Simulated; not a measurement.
# Which axis? Three views of Li

Li (space group P6₃/mmc, No. 194), with a = 3.055 Å and c = 5.000 Å. Cell and atoms were relaxed with PBEsol.

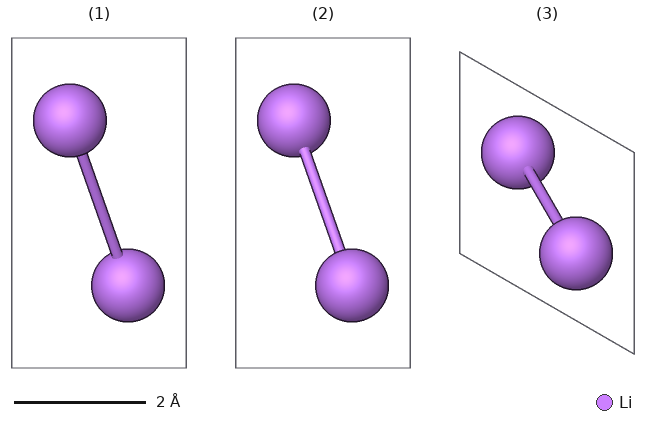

## Read from the plot

1. Which panel looks down c?

## Answers

1. Panel (3). Down c the outline of a hexagonal cell is a rhombus with angles of 60° and 120°, 3.05 Å on a side. The other two show rectangles of 2.65 by 5.00 Å, since a and b make an angle of 120° and so one of them is seen foreshortened.

Li normally takes another structure (Im3̄m).

The underlying crystal structure is not the ambient form of Li, or its cell was measured under non-ambient conditions.

Cost of the run (cell relaxation, PBEsol, Li, 2 atoms, k-mesh 15×15×8, cutoff 420 eV): 2.7 s of wall time on 4 threads of Arm Neoverse V1, shared host.
